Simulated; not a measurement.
# The self-interstitial Li_i (7-fold void) in Li3VO4 (Pmn2_1) at charge −1

How does the lattice of Li3VO4 (Pmn2_1) respond to Li_i (7-fold void) at charge −1, and which states lie at the filling edge? The model is a cell of 64 host atoms with 1 Li put in.

Method: plane-wave PAW DFT, PBEsol and r2SCAN; relaxation and single points of a defect supercell at fixed charge in a uniform background.

### Step 1. The structure

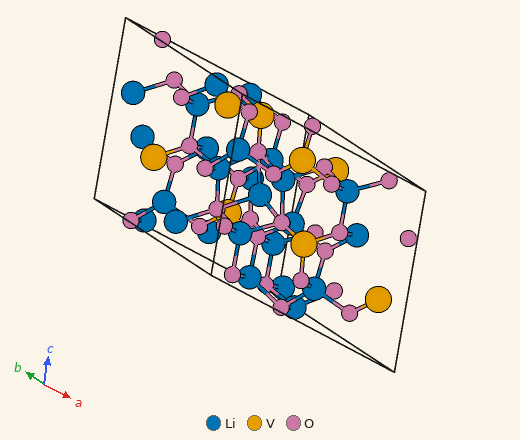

The cell as given, slightly off an axis (lithium blue, vanadium orange, oxygen pink). Bonds to atoms that aren't drawn are left out. Some periodic images of atoms are drawn too.

The cell holds 65 atoms: 25 Li, 8 V and 32 O. Cell: a = 9.648 Å, b = 9.648 Å, c = 9.648 Å, α = 98.7°, β = 111.7°, γ = 118.7°. It derives from Li3VO4 (space group Pmn2_1). Nearest the centre at fractional (0.656, 0.388, 0.268): Li65 at 0.00 Å, O37 at 2.05 Å, Li4 at 2.06 Å, Li15 at 2.06 Å, O47 at 2.07 Å, O51 at 2.07 Å, Li23 at 2.08 Å, V28 at 2.27 Å. The cell carries charge −1.

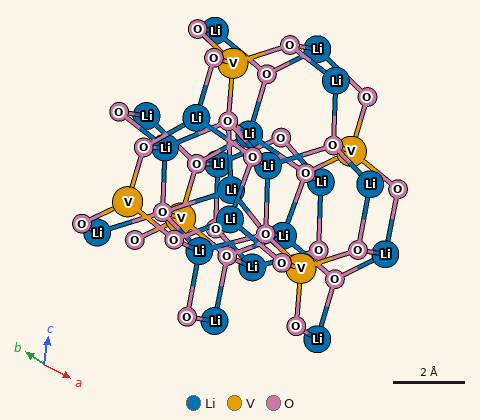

The atoms within 5 Å of the centre.

The host's dielectric constants go in as inputs: (3.25, 3.13, 3.33) for the electrons alone, (6.65, 6.29, 7.70) with the ions, from a response run on this crystal (DFPT, PBEsol) at that run's own cell.

The cell's shortest repeat is 9.6 Å.

### Step 2. Relaxing the atoms, PBEsol

Random displacements of about 0.05 Å break the site symmetry at the start, so that the relaxation can reach a distorted minimum if there is one. Forces are taken at one point at (¼, ¼, ¼). The cell holds 1 electron more than the neutral one, with a uniform background that keeps it neutral on the whole.

A first try with fixed occupations did not converge (80 cycles in all, 38 s). This run has a Fermi–Dirac width of 0.01 eV.

Contents of qm1.relax_smeared/input.yaml:

```yaml
crystal:
  lattice:
    - [-6.28601216, 5.41796067, 4.92165736]
    - [6.28601216, -5.41796067, 4.92165736]
    - [6.28601216, 5.41796067, -4.92165736]
  atoms:
    - { symbol: Li, position: [0.33914451, 0.12883353, 0.45779915] }
    - { symbol: Li, position: [0.33914451, 0.62883353, 0.95779915] }
    - { symbol: Li, position: [0.83914451, 0.12883353, 0.95779915] }
    - { symbol: Li, position: [0.83914451, 0.62883353, 0.45779915] }
    - { symbol: Li, position: [0.42103438, 0.38134536, 0.29220085] }
    - { symbol: Li, position: [0.42103438, 0.88134536, 0.79220085] }
    - { symbol: Li, position: [0.92103438, 0.38134536, 0.79220085] }
    - { symbol: Li, position: [0.92103438, 0.88134536, 0.29220085] }
    - { symbol: Li, position: [0.42103438, 0.12883353, 0.03968902] }
    - { symbol: Li, position: [0.42103438, 0.62883353, 0.53968902] }
    - { symbol: Li, position: [0.92103438, 0.12883353, 0.53968902] }
    - { symbol: Li, position: [0.92103438, 0.62883353, 0.03968902] }
    - { symbol: Li, position: [0.33914451, 0.38134536, 0.71031098] }
    - { symbol: Li, position: [0.33914451, 0.88134536, 0.21031098] }
    - { symbol: Li, position: [0.83914451, 0.38134536, 0.21031098] }
    - { symbol: Li, position: [0.83914451, 0.88134536, 0.71031098] }
    - { symbol: Li, position: [0.08861835, 0.25533765, 0.33328069] }
    - { symbol: Li, position: [0.08861835, 0.75533765, 0.83328069] }
    - { symbol: Li, position: [0.58861835, 0.25533765, 0.83328069] }
    - { symbol: Li, position: [0.58861835, 0.75533765, 0.33328069] }
    - { symbol: Li, position: [0.17205696, 0.25533765, 0.91671931] }
    - { symbol: Li, position: [0.17205696, 0.75533765, 0.41671931] }
    - { symbol: Li, position: [0.67205696, 0.25533765, 0.41671931] }
    - { symbol: Li, position: [0.67205696, 0.75533765, 0.91671931] }
    - { symbol: V, position: [0.08546854, 0.00052658, 0.08494196] }
    - { symbol: V, position: [0.08546854, 0.50052658, 0.58494196] }
    - { symbol: V, position: [0.58546854, 0.00052658, 0.58494196] }
    - { symbol: V, position: [0.58546854, 0.50052658, 0.08494196] }
    - { symbol: V, position: [0.16558462, 0.00052658, 0.66505804] }
    - { symbol: V, position: [0.16558462, 0.50052658, 0.16505804] }
    - { symbol: V, position: [0.66558462, 0.00052658, 0.16505804] }
    - { symbol: V, position: [0.66558462, 0.50052658, 0.66505804] }
    - { symbol: O, position: [0.21519257, 0.1676592, 0.27234663] }
    - { symbol: O, position: [0.21519257, 0.6676592, 0.77234663] }
    - { symbol: O, position: [0.71519257, 0.1676592, 0.77234663] }
    - { symbol: O, position: [0.71519257, 0.6676592, 0.27234663] }
    - { symbol: O, position: [0.41314872, 0.32682811, 0.08632061] }
    - { symbol: O, position: [0.41314872, 0.82682811, 0.58632061] }
    - { symbol: O, position: [0.91314872, 0.32682811, 0.58632061] }
    - { symbol: O, position: [0.91314872, 0.82682811, 0.08632061] }
    - { symbol: O, position: [0.21519257, 0.44284594, 0.54753337] }
    - { symbol: O, position: [0.21519257, 0.94284594, 0.04753337] }
    - { symbol: O, position: [0.71519257, 0.44284594, 0.04753337] }
    - { symbol: O, position: [0.71519257, 0.94284594, 0.54753337] }
    - { symbol: O, position: [0.14531257, 0.44284594, 0.97765337] }
    - { symbol: O, position: [0.14531257, 0.94284594, 0.47765337] }
    - { symbol: O, position: [0.64531257, 0.44284594, 0.47765337] }
    - { symbol: O, position: [0.64531257, 0.94284594, 0.97765337] }
    - { symbol: O, position: [0.14531257, 0.1676592, 0.70246663] }
    - { symbol: O, position: [0.14531257, 0.6676592, 0.20246663] }
    - { symbol: O, position: [0.64531257, 0.1676592, 0.20246663] }
    - { symbol: O, position: [0.64531257, 0.6676592, 0.70246663] }
    - { symbol: O, position: [0.37002561, 0.05452162, 0.81550399] }
    - { symbol: O, position: [0.37002561, 0.55452162, 0.31550399] }
    - { symbol: O, position: [0.87002561, 0.05452162, 0.31550399] }
    - { symbol: O, position: [0.87002561, 0.55452162, 0.81550399] }
    - { symbol: O, position: [0.48901763, 0.05452162, 0.43449601] }
    - { symbol: O, position: [0.48901763, 0.55452162, 0.93449601] }
    - { symbol: O, position: [0.98901763, 0.05452162, 0.93449601] }
    - { symbol: O, position: [0.98901763, 0.55452162, 0.43449601] }
    - { symbol: O, position: [0.49050749, 0.32682811, 0.66367939] }
    - { symbol: O, position: [0.49050749, 0.82682811, 0.16367939] }
    - { symbol: O, position: [0.99050749, 0.32682811, 0.16367939] }
    - { symbol: O, position: [0.99050749, 0.82682811, 0.66367939] }
    - { symbol: Li, position: [0.655866, 0.388351, 0.267515] }
  host:
    repeats: [1, 1, 1]
    atoms:
      - { symbol: Li, position: [0.33914451, 0.12883353, 0.45779915] }
      - { symbol: Li, position: [0.33914451, 0.62883353, 0.95779915] }
      # ... 62 more atoms of the perfect host
total_charge: -1
basis:
  ecutwfc: 420
  xc_grid: 2
hamiltonian:
  xc: pbesol
kpoints:
  mp_grid: { grid: [1, 1, 1], shift: [0.25, 0.25, 0.25] }
scf:
  occupations: { method: fermi_dirac, width: 0.01 }
  max_iter: 80
output:
  forces: true
  charged_corrections:
    epsilon: [3.25, 3.13, 3.33]
    static_epsilon: [6.65, 6.29, 7.7]
    defect_position: [0.655866, 0.388351, 0.267515]
relax:
  f_tol: 0.02
  max_steps: 80
  random_displacement: { amplitude: 0.05, seed: 7269 }
checkpoint:
  write: "../qm1.relax_smeared.run"
  compress: false
  write_wavefunctions: true
  write_every: 100000
```

The run is started by

```bash
> dft run input.yaml --threads 4 --pin off --max-ram 7536MiB --backend cpu --events-out ev --progress --plain --runs-dir out
```

Numbers of over 12 decimals in the logs are rounded to 6 here.

The log of the run:

```text
[... repeated set-up lines and file paths are left out, and long positions are rounded to six places ...]
Engine: dft, aarch64-unknown-linux-gnu
Pseudopotentials: kind: paw
Pseudopotential: Li, paw, valence charge 3, recommended cutoff 420 eV (normal), Li.paw
Pseudopotential: V, paw, valence charge 13, recommended cutoff 420 eV (normal), V.paw
Pseudopotential: O, paw, valence charge 6, recommended cutoff 420 eV (normal), O.paw
Functional definition: PBEsol
  exchange = pbesol_x
  correlation = pbesol_c
Crystal: 65 atoms, lattice volume = 670.475 Å³
Basis set: ecut = 420 eV, 13091 PW (Γ), exchange–correlation on 144×144×144 points (8 copies of the dense FFT grid, shifted against one another)
Bands: 251, of which v1, the nominal top of the filled ones, is band 186 counted from 1 (185 counted from 0)
Symmetry: 1 space group operations
k-points: 1
Non-local potential: Li, projectors of the file, l = 0: 3, l = 1: 2, l = 2: 1
Non-local potential: V, projectors of the file, l = 0: 3, l = 1: 2, l = 2: 3, l = 3: 1
Non-local potential: O, projectors of the file, l = 0: 2, l = 1: 2, l = 2: 1
PAW form: soft (Blöchl's): semilocal exchange-correlation on the pseudo side does not see the compensation charge
PAW frozen core: V, regenerated for the run's functional, and the local potential with it (the file was generated under x = pbe(κ = 0.804, μ = 0.219515), c = pbe(β = 0.066725))
PAW frozen core: O, regenerated for the run's functional, and the local potential with it (the file was generated under x = pbe(κ = 0.804, μ = 0.219515), c = pbe(β = 0.066725))
PAW one-centre angular grid: Li, 110 points (default); XC on 64 Gauss nodes
PAW one-centre angular grid: V, 590 points (default); XC on 64 Gauss nodes
PAW one-centre angular grid: O, 110 points (default); XC on 64 Gauss nodes
Initial density: superposition of atomic densities (neutral atoms scaled as one to the charged cell's electrons: chi_scale 0, normalization atom), corrected by the library's trained network
Initial wavefunctions: pseudopotential atomic-orbital guess
Functional: x = pbesol(κ = 0.804, μ = 0.123457), c = pbesol(β = 0.046)
SCF iter   1: F=—  HF=-46166.923308 eV  |F-HF|=—  |Δ(HF+E_count)|=         —  Δρ=4.01e-2  dr2=1.80e1  ethr=1.77e-3  ⟨swp⟩=6.0  Hψ=968  notcnv=0
preconditioner: auto → LDOS  [insulator: Δε(μ)=0.033 eV  Ē_g=11.876 eV  σ=0.010 eV  W_gap=0.68  n_scr=170 (ndim 8)  ℏωp=23.0 eV  f_vac=0.039  D(μ)=53.21/eV (n_scr^D=608)  ε∞_Penn≈4.8  β→1.0]
SCF iter   2: F=—  HF=-46167.523736 eV  |F-HF|=—  |Δ(HF+E_count)|=   6.00e-1  Δρ=5.16e-2  dr2=2.06e1  ethr=1.77e-3  ⟨swp⟩=2.0  Hψ=491  notcnv=0  defer=49
SCF iter   3: F=—  HF=-46167.546000 eV  |F-HF|=—  |Δ(HF+E_count)|=   2.23e-2  Δρ=4.32e-2  dr2=2.03e1  ethr=1.77e-3  ⟨swp⟩=2.0  Hψ=686  notcnv=0  defer=52
SCF iter   4: F=—  HF=-46167.268212 eV  |F-HF|=—  |Δ(HF+E_count)|=   2.78e-1  Δρ=4.12e-2  dr2=1.97e1  ethr=1.77e-3  ⟨swp⟩=7.0  Hψ=645  notcnv=0  defer=49
SCF iter   5: F=—  HF=-46166.778133 eV  |F-HF|=—  |Δ(HF+E_count)|=   4.90e-1  Δρ=4.10e-2  dr2=1.97e1  ethr=1.77e-3  ⟨swp⟩=3.0  Hψ=566  notcnv=0  defer=50
SCF iter   6: F=—  HF=-46166.454233 eV  |F-HF|=—  |Δ(HF+E_count)|=   3.24e-1  Δρ=2.85e-2  dr2=8.90e0  ethr=1.77e-3  ⟨swp⟩=3.0  Hψ=213  notcnv=0  defer=50
SCF iter   7: F=—  HF=-46166.298436 eV  |F-HF|=—  |Δ(HF+E_count)|=   1.56e-1  Δρ=2.77e-2  dr2=9.18e0  ethr=1.77e-3  ⟨swp⟩=2.0  Hψ=208  notcnv=0  defer=50
SCF iter   8: F=—  HF=-46166.492294 eV  |F-HF|=—  |Δ(HF+E_count)|=   1.94e-1  Δρ=3.23e-2  dr2=1.21e1  ethr=1.77e-3  ⟨swp⟩=2.0  Hψ=301  notcnv=0  defer=47
SCF iter   9: F=—  HF=-46166.606349 eV  |F-HF|=—  |Δ(HF+E_count)|=   1.14e-1  Δρ=4.09e-2  dr2=2.01e1  ethr=1.77e-3  ⟨swp⟩=2.0  Hψ=508  notcnv=0  defer=48
SCF iter  10: F=—  HF=-46166.685777 eV  |F-HF|=—  |Δ(HF+E_count)|=   7.94e-2  Δρ=3.88e-2  dr2=1.83e1  ethr=1.77e-3  ⟨swp⟩=2.0  Hψ=211  notcnv=0  defer=48
SCF iter  11: F=—  HF=-46166.264727 eV  |F-HF|=—  |Δ(HF+E_count)|=   4.21e-1  Δρ=3.05e-2  dr2=1.16e1  ethr=1.77e-3  ⟨swp⟩=2.0  Hψ=217  notcnv=0  defer=48
SCF iter  12: F=—  HF=-46166.284537 eV  |F-HF|=—  |Δ(HF+E_count)|=   1.98e-2  Δρ=3.38e-2  dr2=1.46e1  ethr=1.77e-3  ⟨swp⟩=2.0  Hψ=300  notcnv=0  defer=50
SCF iter  13: F=—  HF=-46166.340438 eV  |F-HF|=—  |Δ(HF+E_count)|=   5.59e-2  Δρ=4.25e-2  dr2=2.08e1  ethr=1.77e-3  ⟨swp⟩=2.0  Hψ=212  notcnv=0  defer=50
SCF iter  14: F=—  HF=-46166.258263 eV  |F-HF|=—  |Δ(HF+E_count)|=   8.22e-2  Δρ=3.59e-2  dr2=1.40e1  ethr=1.77e-3  ⟨swp⟩=2.0  Hψ=209  notcnv=0  defer=50
SCF iter  15: F=—  HF=-46166.042677 eV  |F-HF|=—  |Δ(HF+E_count)|=   2.16e-1  Δρ=1.62e-2  dr2=2.84e0  ethr=1.77e-3  ⟨swp⟩=2.0  Hψ=204  notcnv=0  defer=50
SCF iter  16: F=—  HF=-46166.070626 eV  |F-HF|=—  |Δ(HF+E_count)|=   2.79e-2  Δρ=2.55e-2  dr2=8.44e0  ethr=7.63e-4  ⟨swp⟩=2.0  Hψ=293  notcnv=0  defer=46  recentre
SCF iter  17: F=—  HF=-46166.017698 eV  |F-HF|=—  |Δ(HF+E_count)|=   5.29e-2  Δρ=8.56e-3  dr2=7.93e-1  ethr=7.63e-4  ⟨swp⟩=2.0  Hψ=206  notcnv=0  defer=46
SCF iter  18: F=—  HF=-46166.018705 eV  |F-HF|=—  |Δ(HF+E_count)|=   1.01e-3  Δρ=1.42e-2  dr2=2.43e0  ethr=2.13e-4  ⟨swp⟩=4.0  Hψ=211  notcnv=0  defer=46  recentre
SCF iter  19: F=—  HF=-46166.008901 eV  |F-HF|=—  |Δ(HF+E_count)|=   9.80e-3  Δρ=9.89e-3  dr2=1.12e0  ethr=2.13e-4  ⟨swp⟩=2.0  Hψ=303  notcnv=0  defer=45
[...]
SCF iter  40: F=—  HF=-46165.996189 eV  |F-HF|=—  |Δ(HF+E_count)|=   7.73e-7  Δρ=5.86e-5  dr2=4.28e-5  ethr=8.56e-9  ⟨swp⟩=1.0  Hψ=206  notcnv=0  defer=45
SCF iter  41: F=-46165.996187 eV  HF=-46165.996189 eV  |F-HF|=1.88e-6  |Δ(HF+E_count)|=   1.45e-7  Δρ=2.43e-5  dr2=4.63e-6  ethr=2.69e-9  ⟨swp⟩=2.0  Hψ=489  notcnv=0
SCF 1 converged in 41 iterations: F = -46165.996187 eV  dr2 = 4.63e-6
  greatest PAW one-centre occupation: 1.000 electrons in one spin orbital (limit 2), on the Li atom at site 14 (counted from 0), in its partial waves of l = 0
relax step   1: F+E_penalty+E_count = -46165.99618695 eV  Δ(F+E_penalty+E_count) = +0.000e0 eV  max|allowed force component| = 4.519e0 eV/Å  Δτ_max = 0.0000 Å  (41 SCF iters, dr2 threshold 1.00e-5 eV, accepted)
[...]
relax step   2: F+E_penalty+E_count = -46167.88292595 eV  Δ(F+E_penalty+E_count) = -1.887e0 eV  max|allowed force component| = 2.080e0 eV/Å  Δτ_max = 0.1195 Å  (15 SCF iters, dr2 threshold 1.00e-4 eV, accepted)
relax step   3: F+E_penalty+E_count = -46168.50466809 eV  Δ(F+E_penalty+E_count) = -6.217e-1 eV  max|allowed force component| = 3.055e-1 eV/Å  Δτ_max = 0.1997 Å  (17 SCF iters, dr2 threshold 1.00e-4 eV, accepted)
relax step   4: F+E_penalty+E_count = -46168.52724289 eV  Δ(F+E_penalty+E_count) = -2.257e-2 eV  max|allowed force component| = 1.671e-1 eV/Å  Δτ_max = 0.1253 Å  (17 SCF iters, dr2 threshold 5.83e-6 eV, accepted)
relax step   5: F+E_penalty+E_count = -46168.53385766 eV  Δ(F+E_penalty+E_count) = -6.615e-3 eV  max|allowed force component| = 1.047e-1 eV/Å  Δτ_max = 0.1155 Å  (18 SCF iters, dr2 threshold 1.75e-6 eV, accepted)
relax step   6: F+E_penalty+E_count = -46168.53832912 eV  Δ(F+E_penalty+E_count) = -4.471e-3 eV  max|allowed force component| = 1.362e-2 eV/Å  Δτ_max = 0.0380 Å  (15 SCF iters, dr2 threshold 3.28e-6 eV, accepted)
[...]
relax step   7: F+E_penalty+E_count = -46168.53833149 eV  Δ(F+E_penalty+E_count) = -2.367e-6 eV  max|allowed force component| = 1.352e-2 eV/Å  Δτ_max = 0.0000 Å  (7 SCF iters, accepted)
NSCF: frozen V_eff on 1 k-points
the band table was solved once a step of the walk had ended and its energy, with any forces and stress, was formed, with the checks that follow a solve (870 applications of the Hamiltonian). They found nothing against the state; [...]
SCF converged after 7 iterations
Free energy (F): -46168.538331 eV
Harris-Foulkes:  -46168.538332 eV  (|F-HF|=5.25e-8)
Internal energy: -46168.503670 eV  (E = F + TS)
E sigma→0 (E₀):  -46168.521001 eV
Entropy (-TS):   -0.034661 eV (-0.533 meV/atom)
Fermi energy:    7.391211 eV
--- Per-component energies (eV) ---
  E_band       = -4916.725757
  E_kinetic    = 8871.627639
  E_local      = -28849.857562  (includes V_loc(G=0)·N_el)
  E_nonlocal   = 338.165764
  E_hartree    = 11195.407714
  E_xc         = -3652.885318
  E_vxc        = -4680.792715  (∫ρ·V_xc dr)
  E_paw        = -14040.859572  (= ΣΔE_a)
  E_vpaw       = -2986.748457  (= ΣTr[D̂ρ^β])
  E_aug_tail   = 0.081463  (compensation charges beyond the density's cutoff)
  E_ewald      = -20032.510444
  E_core_change = 2.326646  (= ΣΔE_core)
  E_smearing   = -0.034661  (= −TS)
  E_closure    = 0.000000  (closes the sum)
  E_deformation_potential = -15.263239  (in the stress; not in F)
  Σ components = -46168.538331   (vs F -46168.538331, Δ=0.00e0)
--- Forces (eV/Å), atoms counted from 1 ---
  atom   1  Li    -0.00007681     0.00151002    -0.00096553
  atom   2  Li    -0.00242151     0.00151910    -0.00056958
  [... 1 atom left out ...]
  atom   4  Li    -0.00460759    -0.00159212    -0.00010606
  atom   5  Li     0.00362646    -0.00157384     0.00050044
  [... 3 atoms left out ...]
  atom   9  Li    -0.00370792    -0.00151757     0.00021266
  [... 5 atoms left out ...]
  atom  15  Li     0.00449249    -0.00126905    -0.00015674
  [... 7 atoms left out ...]
  atom  23  Li    -0.00000649     0.00007965     0.00120623
  [... 4 atoms left out ...]
  atom  28  V      0.00122962     0.00634306     0.01083909
  [... 8 atoms left out ...]
  atom  37  O      0.00011412    -0.00577118    -0.01352177
  [... 9 atoms left out ...]
  atom  47  O     -0.00583472    -0.00470676     0.00248877
  [... 3 atoms left out ...]
  atom  51  O      0.00613173    -0.00463932     0.00248932
  [... 13 atoms left out ...]
  atom  65  Li     0.00027654    -0.00199823     0.00152674
  max |Σ_I F_I| component: 3.09e-5 eV/Å
--- Charged-cell corrections in eV (Makov–Payne, q = -1.000 e, ε = [6.650, 6.290, 7.700]) ---
  F (periodic)     = -46168.538331  (uncorrected; the corrections below are reported, never added to it)
  E_corr1          = +0.345639  (monopole, q²α_M/2ε̄L, of the cell on which ε is isotropic)
  F Makov-Payne    = -46168.192692  (F + E_corr1; no measured alignment; for a localised charge, not one spread in a band: unchecked)
  no potential alignment in this run, which stands beside a crystal: run the host's input off dft write-host-input, and read the two finished runs by dft place-levels (neither reads a slab, a wire or a sheet, whose cell leaves a vacuum)
--- Band table (eV) ---
  k-point 0: bands = ["-59.4046", "-59.4006", "-59.4006", "-59.3893", [... 243 left out ...] "13.7871", "13.9627", "13.9880", "14.0311"]
--- Relaxed structure (7 steps of the walk, 7 accepted, 0 SCFs on fresh bases) ---
  F+E_penalty+E_count = -46168.53833149 eV   max|allowed force component| = 1.352e-2 eV/Å
  atoms:
    - { symbol: Li, position: [0.333574, 0.123364, 0.456721] }
    - { symbol: Li, position: [0.337917, 0.633659, 0.954087] }
    [... 1 atom left out ...]
    - { symbol: Li, position: [0.859144, 0.660544, 0.471890] }
    - { symbol: Li, position: [0.411560, 0.379265, 0.293621] }
    [... 3 atoms left out ...]
    - { symbol: Li, position: [0.411563, 0.118344, 0.032694] }
    [... 5 atoms left out ...]
    - { symbol: Li, position: [0.859158, 0.387675, 0.199001] }
    [... 7 atoms left out ...]
    - { symbol: Li, position: [0.672194, 0.235393, 0.437207] }
    [... 4 atoms left out ...]
    - { symbol: V, position: [0.589309, 0.509605, 0.080097] }
    [... 8 atoms left out ...]
    - { symbol: O, position: [0.431597, 0.332011, 0.099980] }
    [... 9 atoms left out ...]
    - { symbol: O, position: [0.647556, 0.437136, 0.468004] }
    [... 3 atoms left out ...]
    - { symbol: O, position: [0.647552, 0.179949, 0.210816] }
    [... 13 atoms left out ...]
    - { symbol: Li, position: [0.667659, 0.384347, 0.283703] }
```

Elapsed: 1.7 min, on 4 threads of Arm Neoverse V1, shared host; peak memory 1.4 GiB; 6.3 min of CPU time.

(Part 1 of 2 ends here.)

[Logs are printed without paths, hosts, clocks, repeated set-up lines and the standing remarks that a program may print on its own settings, such as how far it seeks lower states.]

[Hosts, paths, dates, database ids (printed as entryN), source tags and the programs' standing remarks are cut or masked in the printed files.]

[A defect's name tells the site on which it was built; relaxed atoms can leave that site.]

[For some hosts the program warned that the k-mesh of the response run may be too coarse for force constants and the static dielectric constant; such warnings are not shown here.]
